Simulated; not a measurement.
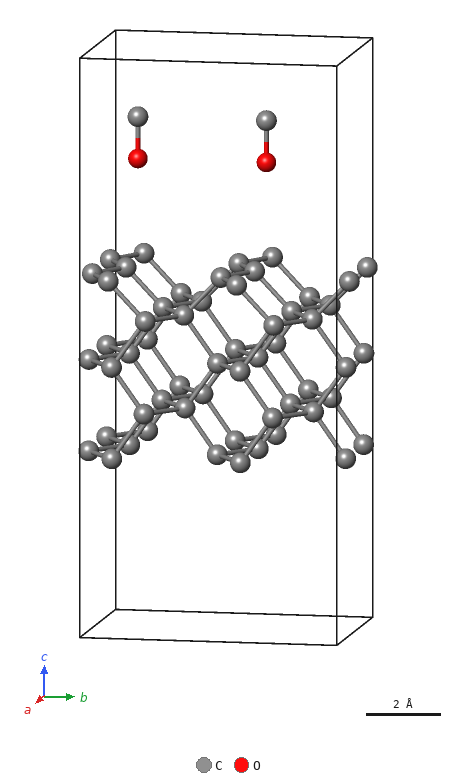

**Figure 1.** The structure as given in the input (ball-and-stick view of the 1 × 2 repeat of the cell, with the vacuum cut short, seen slightly off an axis). An atom can appear more than once, as a periodic image.

**Run report: C21O, single-point calculation**

The run: single-point calculation of C21O (slab, 22 atoms in the cell). Method and program: DFT PBE+D3(BJ), scalar-relativistic, plane waves, PAW, PAW set soft_1, no spin polarisation.

The structure derives from an entry of the Crystallography Open Database. Figures and captions count atoms from 1; the log counts them from 0 in places.

**Input file**
```yaml
crystal:
  lattice:
    - [5.0304222913, 0.0, 0.0]
    - [0.0, 3.5570457144, 0.0]
    - [0.0, 0.0, 23.4251415636]
  atoms:
    - { symbol: C, position: [0.25, 0.0, 0.1707567055] }
    - { symbol: C, position: [0.75, 0.0, 0.1707567055] }
    - { symbol: C, position: [0.0, 0.25, 0.1707567055] }
    - { symbol: C, position: [0.5, 0.25, 0.1707567055] }
    - { symbol: C, position: [0.0, 0.5, 0.2244428517] }
    - { symbol: C, position: [0.5, 0.5, 0.2244428517] }
    - { symbol: C, position: [0.25, 0.75, 0.2244428517] }
    - { symbol: C, position: [0.75, 0.75, 0.2244428517] }
    - { symbol: C, position: [0.25, 0.0023818349, 0.2779881475] }
    - { symbol: C, position: [0.75, 0.0023818349, 0.2779881475] }
    - { symbol: C, position: [0.0, 0.2476181651, 0.2779881475] }
    - { symbol: C, position: [0.5, 0.2476181651, 0.2779881475] }
    - { symbol: C, position: [0.0, 0.5094747643, 0.3331640773] }
    - { symbol: C, position: [0.5, 0.5094747643, 0.3331640773] }
    - { symbol: C, position: [0.25, 0.7405252357, 0.3331640773] }
    - { symbol: C, position: [0.75, 0.7405252357, 0.3331640773] }
    - { symbol: C, position: [0.25, 0.0286707462, 0.3788724836] }
    - { symbol: C, position: [0.75, 0.0286707462, 0.3788724836] }
    - { symbol: C, position: [0.0, 0.2213292538, 0.3788724836] }
    - { symbol: C, position: [0.5, 0.2213292538, 0.3788724836] }
    - { symbol: O, position: [0.375, 0.2786707462, 0.5026710951] }
    - { symbol: C, position: [0.375, 0.2786707462, 0.551763648] }
basis:
  ecutwfc: 420
kpoints:
  mp_grid: { grid: [5, 8, 1] }
hamiltonian:
  xc: pbe
  pseudopotentials: { kind: paw, paw: { folder: soft_1 } }
  dispersion: d3bj
scf:
  occupations: { method: gaussian, width: 0.05 }
output:
  forces: true
  eigenvalues: true
  write_density: true
  write_potential: true
  elf: true
  volumetric_format: npy
efield:
  axis: 3
  dipole_correction: true
  ramp_width: 0.04
```

Machine: 2 threads of Arm Neoverse N1, 98 GiB of memory available, shared host.

Run as:
```bash
dft run input.yaml --threads 2 --pin off --max-ram 6144MiB --backend cpu --events-out ev --progress --plain --runs-dir out
```

**Log**
```
Engine: dft, aarch64-unknown-linux-gnu
Pseudopotentials: kind: paw
Pseudopotential: C, paw, valence charge 4, recommended cutoff 420 eV (normal), [file]
Pseudopotential: O, paw, valence charge 6, recommended cutoff 420 eV (normal), [file]
Functional definition: PBE
  parameter kappa = 0.804
  parameter beta = 0.06672455060314922
  exchange = pbe_x(kappa = kappa, mu = beta*pi^2/3)
  correlation = pbe_c(beta = beta)
Crystal: 22 atoms, lattice volume = 419.156 Å³
Basis set: ecut = 420 eV, 8189 PW (Γ), exchange–correlation on 72×48×320 points (8 copies of the dense FFT grid, shifted against one another)
Bands: 67, of which v1, the nominal top of the filled ones, is band 45 counted from 1 (44 counted from 0)
Symmetry: 1 space group operations
Space group: P1 (ITA 1), of the structure as read, at distance tolerance 7.5e-5 Å
k-points: 21 of 40 (time reversal used)
Non-local potential: C, projectors of the file, l = 0: 2, l = 1: 2, l = 2: 1
Non-local potential: O, projectors of the file, l = 0: 2, l = 1: 2, l = 2: 1
PAW form: soft (Blöchl's): semilocal exchange-correlation on the pseudo side does not see the compensation charge
PAW one-centre angular grid: C, 110 points (default); XC on 64 Gauss nodes
PAW one-centre angular grid: O, 110 points (default); XC on 64 Gauss nodes
Initial wavefunctions: pseudopotential atomic-orbital guess
Functional: x = pbe(κ = 0.804, μ = 0.2195149727645171), c = pbe(β = 0.06672455060314922)
SCF iter   1: F=—  HF=-5829.549958 eV  |F-HF|=—  |Δ(HF+E_count)|=         —  Δρ=7.78e-2  dr2=2.11e1  ethr=3.10e-3  p=0.000 e·Å  D=3.16e-7 V/Å  ΔV_dip=-0.00 eV  dr2_dipole=1.88e-1  V_vac-E_F(+/−)=8.38/8.38 eV  ⟨swp⟩=7.7  Hψ=8613  notcnv=0  defer=148
efield: sawtooth ramp at fractional position 0.8413 (placed from the atoms, in the widest stretch of the axis that holds none; the zero of the levels goes with the place), width 0.0400; the density the first Hamiltonian is built on has a dipole p = 0.000 e·Å; the dipole correction subtracts the counter field D = 3.16e-7 V/Å, which shifts the + side's vacuum level by -0.00 eV against the − side's; the planar-averaged density in the ramp window peaks in size at 5.2e-7 e/Å³
preconditioner: auto → LDOS  [insulator: Δε(μ)=0.058 eV  Ē_g=15.584 eV  σ=0.050 eV  W_gap=0.58  n_scr=58 (ndim 8)  ℏωp=17.2 eV  f_vac=0.558  D(μ)=3.73/eV (n_scr^D=10)  ε∞_Penn≈2.2  β→1.0]
SCF iter   2: F=—  HF=-5826.503715 eV  |F-HF|=—  |Δ(HF+E_count)|=    3.05e0  Δρ=6.47e-2  dr2=2.95e1  ethr=3.10e-3  p=0.436 e·Å  D=1.88e-1 V/Å  ΔV_dip=-4.41 eV  dr2_dipole=6.91e-1  V_vac-E_F(+/−)=1.87/6.28 eV  ⟨swp⟩=7.8  Hψ=4236  notcnv=0  defer=331
SCF iter   3: F=—  HF=-5824.075656 eV  |F-HF|=—  |Δ(HF+E_count)|=    2.43e0  Δρ=4.10e-2  dr2=7.27e0  ethr=3.10e-3  p=-0.042 e·Å  D=-1.80e-2 V/Å  ΔV_dip=0.42 eV  dr2_dipole=1.88e-2  V_vac-E_F(+/−)=7.08/6.66 eV  ⟨swp⟩=5.1  Hψ=4897  notcnv=0  defer=343
SCF iter   4: F=—  HF=-5822.504135 eV  |F-HF|=—  |Δ(HF+E_count)|=    1.57e0  Δρ=4.32e-3  dr2=2.66e-1  ethr=3.10e-3  p=0.063 e·Å  D=2.71e-2 V/Å  ΔV_dip=-0.63 eV  dr2_dipole=5.36e-2  V_vac-E_F(+/−)=5.87/6.51 eV  ⟨swp⟩=3.7  Hψ=2928  notcnv=0  defer=331
SCF iter   5: F=—  HF=-5822.488483 eV  |F-HF|=—  |Δ(HF+E_count)|=   1.57e-2  Δρ=2.03e-3  dr2=5.24e-2  ethr=2.96e-4  p=0.056 e·Å  D=2.40e-2 V/Å  ΔV_dip=-0.56 eV  dr2_dipole=7.18e-3  V_vac-E_F(+/−)=5.78/6.34 eV  ⟨swp⟩=2.2  Hψ=1957  notcnv=0  defer=335
SCF iter   6: F=—  HF=-5822.487061 eV  |F-HF|=—  |Δ(HF+E_count)|=   1.42e-3  Δρ=6.80e-4  dr2=3.15e-3  ethr=5.82e-5  p=0.058 e·Å  D=2.51e-2 V/Å  ΔV_dip=-0.59 eV  dr2_dipole=2.76e-4  V_vac-E_F(+/−)=5.54/6.13 eV  ⟨swp⟩=2.2  Hψ=1710  notcnv=0  defer=335
SCF iter   7: F=—  HF=-5822.486622 eV  |F-HF|=—  |Δ(HF+E_count)|=   4.38e-4  Δρ=2.51e-4  dr2=7.85e-4  ethr=3.50e-6  p=0.045 e·Å  D=1.93e-2 V/Å  ΔV_dip=-0.45 eV  dr2_dipole=4.57e-5  V_vac-E_F(+/−)=5.62/6.07 eV  ⟨swp⟩=2.0  Hψ=2385  notcnv=0  defer=335
SCF iter   8: F=—  HF=-5822.486590 eV  |F-HF|=—  |Δ(HF+E_count)|=   3.21e-5  Δρ=1.10e-4  dr2=1.41e-4  ethr=8.72e-7  p=0.041 e·Å  D=1.78e-2 V/Å  ΔV_dip=-0.42 eV  dr2_dipole=8.80e-6  V_vac-E_F(+/−)=5.62/6.04 eV  ⟨swp⟩=2.0  Hψ=1738  notcnv=0  defer=335
SCF iter   9: F=—  HF=-5822.486582 eV  |F-HF|=—  |Δ(HF+E_count)|=   7.96e-6  Δρ=3.42e-5  dr2=1.69e-5  ethr=1.56e-7  p=0.040 e·Å  D=1.72e-2 V/Å  ΔV_dip=-0.40 eV  dr2_dipole=2.23e-6  V_vac-E_F(+/−)=5.63/6.03 eV  ⟨swp⟩=2.1  Hψ=1915  notcnv=0  defer=335
SCF iter  10: F=—  HF=-5822.486806 eV  |F-HF|=—  |Δ(HF+E_count)|=   2.24e-4  Δρ=1.10e-5  dr2=5.51e-7  ethr=1.87e-8  p=0.040 e·Å  D=1.71e-2 V/Å  ΔV_dip=-0.40 eV  dr2_dipole=1.21e-8  V_vac-E_F(+/−)=5.63/6.03 eV  ⟨swp⟩=2.3  Hψ=1996  notcnv=0  defer=335
SCF iter  11: F=-5822.486807 eV  HF=-5822.486807 eV  |F-HF|=1.11e-7  |Δ(HF+E_count)|=   3.25e-7  Δρ=3.20e-6  dr2=5.70e-8  ethr=1.11e-10  p=0.040 e·Å  D=1.71e-2 V/Å  ΔV_dip=-0.40 eV  dr2_dipole=2.98e-9  V_vac-E_F(+/−)=5.63/6.03 eV  ⟨swp⟩=39.3  Hψ=20454  notcnv=0
SCF 1 converged in 11 iterations: F = -5822.486807 eV  dr2 = 5.70e-8
  greatest PAW one-centre occupation: 0.893 electrons in one spin orbital (limit 2), on the O atom at site 20 (counted from 0), in its partial waves of l = 0
```

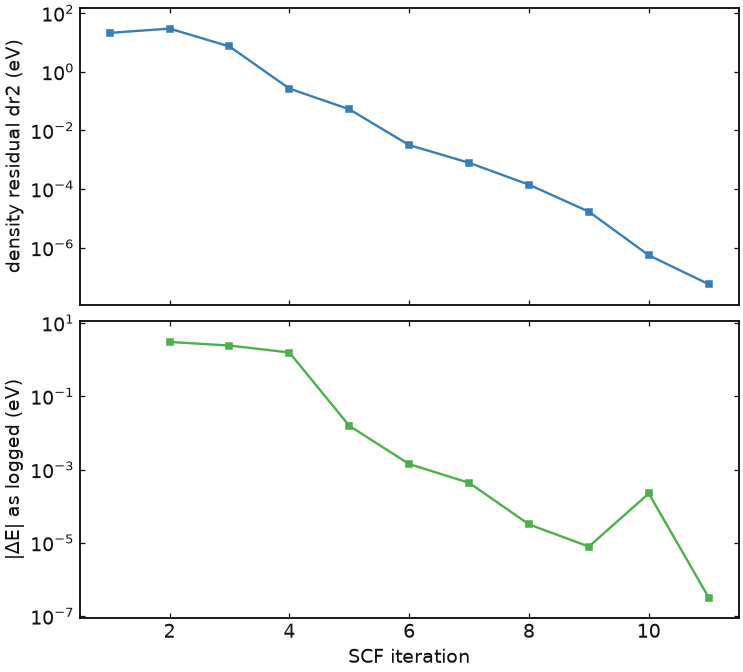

**Figure 2.** Convergence of the self-consistent field: density residual dr2 and size of the energy change against the SCF iteration. The residual falls almost steadily, with no more than small rises.

```
WARN: The output density's exchange-correlation potential varies sharply where the density is thin. Do not read a vacuum level from v_tot or v_xc, or from such a field of the output density. On a cell that repeats whose density bears no net charge and no dipole along the vacuum's axis use v_es (v_loc + v_h of the components); under efield.dipole_correction with no amplitude use v_es + v_field, which holds any external_charges[].barrier, or the levels of the report's work_function block, which leave it out; under a non-zero efield.amplitude the vacuum is tilted and has no level; on a cell that repeats and bears such a dipole with no correction it is tilted too, and efield.dipole_correction with no amplitude gives each side of its ramp a level where efield: is served; in a cell that repeats whose density bears a net charge (total_charge, or a fill off its count) it is curved and has none; of a slab under crystal.periodic whose density bears no net charge use v_es, which has a level on each side, short of where the two are joined; of another it falls or rises all the way out and has none; of a slab beside external_charges read slab_vacuum_level instead, which it has where they leave it neutral. The grid or the basis barely resolves most such structure, and the values can differ between equally converged runs; as a rule a tighter scf.convergence.dr2_threshold does not remove it. Where the density itself ripples (under the LDA too) a higher basis.ecutwfc lessens it. The files hold the spikes' plane waves up to the density's cutoff. Files: v_tot_of_output_density and the like, and their columns of v_z.tsv (output.write_potential); v_xc_of_output_density and the like, and their columns of v_comp_z.tsv (output.write_potential_components). Measured: with its Gaussian average of σ = 0.25 Å subtracted twice, the exchange-correlation potential is over 0.1 eV at 1242 of the grid points where the equally averaged density (valence and model cores) is under 1e-3 e/Å³, and 1.36 eV at the most among them, at an averaged density of 4.5e-4 e/Å³. The input density's (outcome.potential() and, of a run that writes arrays, v_tot and v_xc) is over 0.1 eV, so measured, at 1448 points of its own thin density, 1.37 eV at the most. See output.write_potential in the manual, Limitations
SCF converged after 11 iterations
Free energy (F): -5822.486807 eV
Harris-Foulkes:  -5822.486807 eV  (|F-HF|=1.11e-7)
Internal energy: -5822.481811 eV  (E = F + TS)
E sigma→0 (E₀):  -5822.484309 eV
Entropy (-TS):   -0.004996 eV (-0.227 meV/atom)
Fermi energy:    0.007674 eV
Dipole field:    D = 0.017138 V/Å  (p = 0.039699 e·Å, saw-weighted, corrected)
Work function:   Φ+ = 5.6314 eV   Φ− = 6.0330 eV
Levels:          The Fermi level and band energies are counted from a zero that moves with the ramp; work functions are not
--- Per-component energies (eV) ---
  E_band       = -803.611906
  E_kinetic    = 2014.247784
  E_local      = -69946.540544  (includes V_loc(G=0)·N_el)
  E_nonlocal   = 542.758214
  E_hartree    = 34045.240931
  E_xc         = -1055.731640
  E_vxc        = -1304.194773  (∫ρ·V_xc dr)
  E_paw        = -2259.928714  (= ΣΔE_a)
  E_vpaw       = -202.434008  (= ΣTr[D̂ρ^β])
  E_aug_tail   = 0.001172  (compensation charges beyond the density's cutoff)
  E_efield     = 0.000340  (sawtooth field / dipole correction)
  E_vefield    = 2.058907  (∫n·V_field dr)
  E_ewald      = 30840.600178
  E_disp       = -3.129533  (pairwise vdW)
  E_smearing   = -0.004996  (= −TS)
  E_closure    = 0.000000  (closes the sum)
  Σ components = -5822.486807   (vs F -5822.486807, Δ=0.00e0)
--- Forces (eV/Å), atoms counted from 1 ---
  atom   1  C      0.00296404     4.27125057     0.96691531
  atom   2  C      0.00777471     4.27318167     0.96770806
  atom   3  C     -0.00698759    -4.27515781     0.96967894
  atom   4  C     -0.00375930    -4.26822928     0.96266037
  atom   5  C     -0.00084955     1.05909421    -0.97747207
  atom   6  C      0.00064908     1.06328480    -0.96356505
  atom   7  C     -0.00072904    -1.06076348    -0.96472421
  atom   8  C      0.00090859    -1.05800454    -0.97565453
  atom   9  C      0.00029998    -0.00150954    -0.01673261
  atom  10  C     -0.00016174    -0.00034996     0.00627809
  atom  11  C      0.00023147    -0.00107108     0.00879388
  atom  12  C     -0.00058978    -0.00930909    -0.01262828
  atom  13  C      0.00804399     0.01375833    -0.00420376
  atom  14  C     -0.00290132    -0.00077973     0.02176510
  atom  15  C      0.00843782     0.02296946     0.00177652
  atom  16  C     -0.01354323    -0.00873545    -0.01212325
  atom  17  C     -0.04291354    -0.02944257    -0.05458942
  atom  18  C     -0.03102489    -0.00048632     0.04069893
  atom  19  C      0.02782524    -0.00513396     0.01951333
  atom  20  C      0.05676867    -0.03490463    -0.17713997
  atom  21  O     -0.01427050     0.05697003     1.70067553
  atom  22  C      0.00383406    -0.00664572    -1.50772254
  max |Σ_I F_I| component: 9.16e-5 eV/Å
--- Band table (eV; the first three rows and the last of 21) ---
  k-point 0: bands = ["-23.8800", "-21.5142", "-19.6390", "-17.0668", "-17.0659", "-16.6007", "-15.2967", "-15.2958", "-13.8056", "-13.0826", "-12.7324", "-12.4029", "-12.4014", "-11.0098", "-9.9505", "-9.9433", "-9.1340", "-9.1334", "-9.0906", "-8.7828", "-8.0435", "-7.9363", "-7.9346", "-7.7292", "-7.1604", "-7.1591", "-6.8231", "-6.5203", "-6.2419", "-6.0872", "-6.0865", "-6.0469", "-5.4101", "-5.0171", "-5.0158", "-4.9712", "-4.0975", "-3.8185", "-3.4738", "-2.0621", "-1.3340", "-0.7916", "-0.7075", "-0.6945", "-0.0368", "-0.0282", "0.1503", "1.5159", "2.9998", "3.3525", "3.7010", "4.7704", "4.9464", "5.3724", "5.3737", "5.4400", "5.4780", "6.1767", "6.2687", "6.2701", "6.2980", "6.5248", "6.6640", "7.4698", "7.4912", "8.1843", "8.2045"]
  k-point 1: bands = ["-23.8751", "-21.3711", "-19.5017", "-16.9422", "-16.9413", "-16.4973", "-15.1811", "-15.1801", "-14.8358", "-14.0632", "-12.3302", "-12.3286", "-11.4353", "-11.0076", "-10.5241", "-10.5218", "-9.9057", "-9.9040", "-9.2650", "-9.0295", "-7.8518", "-7.3792", "-7.3752", "-6.8913", "-6.8159", "-6.8153", "-6.6958", "-6.5084", "-6.3672", "-6.3130", "-6.2712", "-6.2705", "-5.3077", "-4.8836", "-4.8824", "-4.5096", "-4.0483", "-3.9152", "-3.4768", "-2.2599", "-1.1162", "-0.8736", "-0.6469", "-0.6356", "-0.2046", "0.0815", "0.0926", "1.4287", "2.8957", "3.0351", "3.4694", "4.7865", "5.2002", "5.6353", "5.6776", "5.7950", "5.7995", "6.1788", "6.1799", "6.3826", "6.6309", "6.7479", "6.9573", "7.3276", "7.7043", "8.3033", "8.5183"]
  k-point 2: bands = ["-23.8633", "-20.9434", "-19.0929", "-16.5834", "-16.5824", "-16.5042", "-16.2177", "-15.0834", "-14.8503", "-14.8493", "-12.1777", "-12.1758", "-11.8156", "-11.8152", "-11.4683", "-10.7696", "-10.7432", "-10.7425", "-9.1593", "-8.9752", "-7.3121", "-7.3072", "-7.2296", "-6.8964", "-6.8954", "-6.5291", "-6.4800", "-6.3383", "-6.3219", "-6.0443", "-5.5568", "-5.5559", "-5.0131", "-4.7710", "-4.7700", "-4.1148", "-3.8504", "-3.5456", "-3.3990", "-2.7939", "-1.7980", "-0.8094", "-0.4586", "-0.4510", "-0.1792", "0.3413", "0.3527", "0.9723", "2.0333", "2.9847", "3.1198", "4.9854", "5.7618", "6.1521", "6.2585", "6.2782", "6.2914", "6.6862", "6.9758", "7.1103", "7.1118", "7.3272", "7.5167", "7.7071", "8.2510", "8.6453", "8.6717"]
  k-point 20: bands = ["-23.8746", "-20.6401", "-19.7353", "-18.7874", "-17.9039", "-15.8110", "-14.9616", "-14.2800", "-13.9938", "-13.4522", "-12.8182", "-12.1256", "-11.4594", "-11.2706", "-10.9712", "-9.3305", "-9.0735", "-8.9712", "-8.9014", "-8.7058", "-8.6107", "-8.1734", "-7.4622", "-7.0685", "-7.0391", "-6.6215", "-6.5875", "-6.5423", "-6.3286", "-6.3079", "-6.0322", "-5.8421", "-5.6800", "-5.4507", "-4.8983", "-4.5737", "-4.4032", "-4.1031", "-4.0058", "-3.8432", "-3.5746", "-1.7355", "-1.1958", "-1.1656", "-1.1118", "1.0381", "1.4006", "2.2253", "2.7092", "2.8533", "3.4940", "5.2204", "5.4621", "5.8751", "5.9125", "6.5471", "6.5871", "6.6684", "7.5669", "7.6416", "7.6909", "7.7531", "7.8217", "7.9205", "8.0841", "8.4388", "8.8060"]
```

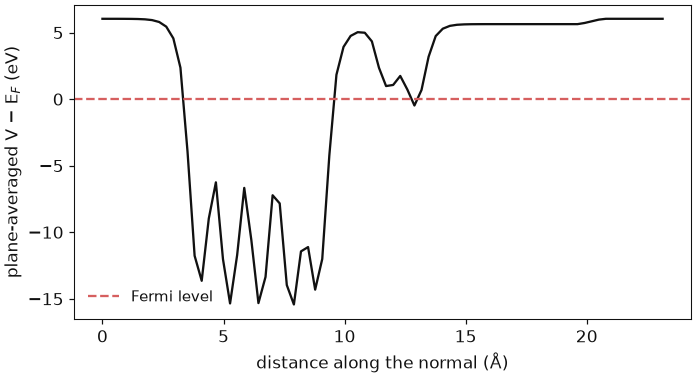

**Figure 3.** Plane average of the electrostatic potential energy of an electron across the cell, from the Fermi level. The vacuum level lies 5.63 eV above the Fermi level on the upper side and 6.03 eV on the lower.

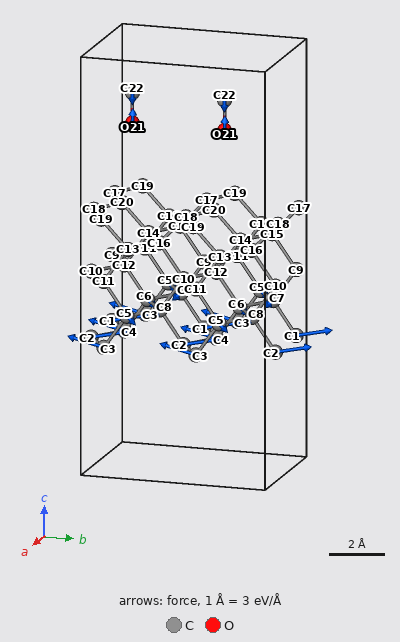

**Figure 4.** Forces on the atoms as blue arrows (ball-and-stick view of the 1 × 2 repeat of the cell, with the vacuum cut short, seen slightly off an axis; atoms are numbered from 1 in the order of the input); the smallest are left out. The largest act on C1, C2, C3 (4.38 eV/Å); C4 (4.38 eV/Å); O21 (1.70 eV/Å); C22 (1.51 eV/Å), among others. The geometry is not a stationary point of this energy.

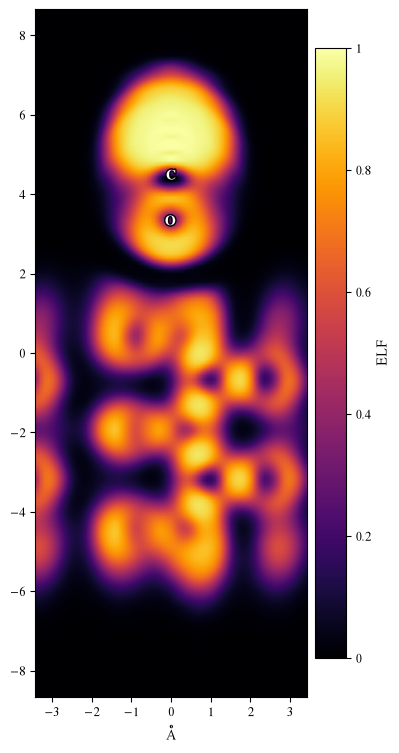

**Figure 5.** Electron localisation function on the (11̄0) plane of the calculation cell, a cut from vacuum to vacuum. The section cuts through O and C sites. C–O (1.15 Å): the ELF peaks at about 0.85 between the atoms (inside overlapping PAW spheres, so only a guide) (a double or triple bond). Core electrons are frozen (PAW), so the fields are smoothed inside the atomic spheres.

**Key numbers**

- outcome: converged
- electrons treated: 90
- free energy: −5822.4868 eV
- work function, top face: 5.63 eV
- work function, bottom face: 6.03 eV
- Fermi energy: 0.008 eV
- gap on the k-point mesh: none (metallic)
- work function (upper face): 5.63 eV
- largest force (length of the vector): 4.384 eV/Å
- wall time: 96 s (CPU time 3.2 min)
- peak memory: 0.89 GiB

**Notes**

The program warns: the exchange-correlation potential is rough where the density is thin.
